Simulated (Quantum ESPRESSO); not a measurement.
# Resistivity of Pb from phonon scattering

Pb in the cubic space group Fm3̄m; a = 4.878 Å. Computed with LDA in Quantum ESPRESSO: phonons by linear response on 4 × 4 × 4 wavevectors and couplings interpolated to a 48 × 48 × 48 mesh.

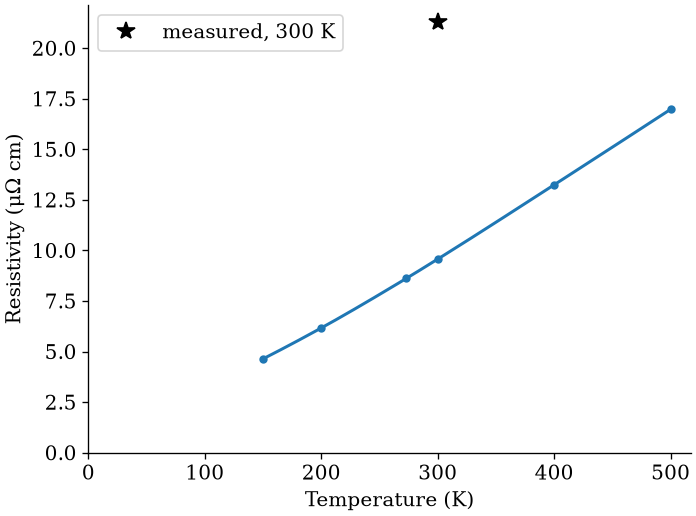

At 300 K scattering by phonons gives 9.57 μΩ cm. The measured resistivity of Pb is 21.3 μΩ cm, so the calculation is 55 % too low. Impurities, defects and surfaces, which add to the resistivity of a real sample, are left out.

Spin–orbit coupling is left out; with Pb in the crystal it can change these values noticeably.

Measured cost of this study's runs, whether or not they are used above (LDA, Pb, 1 atom, cutoff 761.9 eV), all on 8 MPI ranks of Arm Neoverse N1, shared host:

| program | run | k-mesh | q-mesh | fine q-mesh | dense mesh | wall time |
| --- | --- | --- | --- | --- | --- | --- |
| Quantum ESPRESSO's pw.x | SCF | 16×16×16 | – | – | – | 6.3 s |
| Quantum ESPRESSO's ph.x | phonons by linear response | 16×16×16 | 4×4×4 | – | – | 28 min |
| Quantum ESPRESSO's epw.x | resistivity from the Boltzmann equation | 12×12×12 | 4×4×4 | 24×24×24 | 48×48×48 | 48 min |

Each time is that of one step. Some steps read the files of earlier runs, which need not all be listed here.

[This study's Quantum ESPRESSO runs used version 7.5.]
